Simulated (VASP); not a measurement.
# HfSiO₄: projected density of states

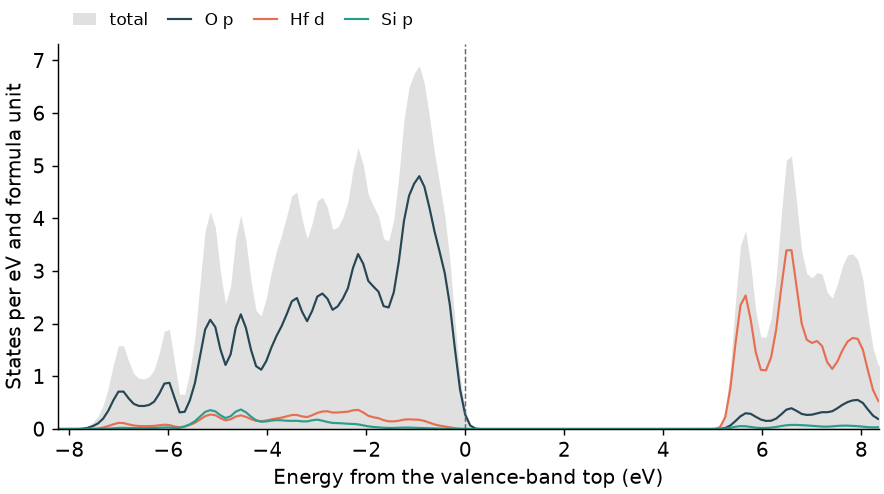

Hafnon (HfSiO₄) (space group I4₁/amd, No. 141), a = 6.600 Å and c = 6.002 Å. A PBE calculation by VASP (8 × 8 × 8 k-points). The curves are smoothed (Gaussian, σ = 0.1 eV). Projections count the spheres around the atoms, so they don't add up to the total; percentages are shares of the projected part. Zero is the top of the valence band.

At the top of the valence band, within 1 eV of its edge, the states are nearly all O p (95 %). Above the gap of 5.4 eV, the first 1.5 eV of empty states are mostly Hf d (83 %). The tallest filled peak in the plot stands near −0.9 eV and is nearly all O p (94 %). The upper valence band spans 7.6 eV and holds 24 electrons per formula unit.

PBE as a rule gives too small a gap. The run has no spin–orbit coupling, which matters for Hf.

Measured cost: 2.1 min on 4 MPI ranks of AMD EPYC 9R45 (Zen 5), shared host (VASP, SCF and DOS, PBE+rVV10, HfSiO4, 12 atoms, k-mesh 8×8×8, cutoff 520 eV).
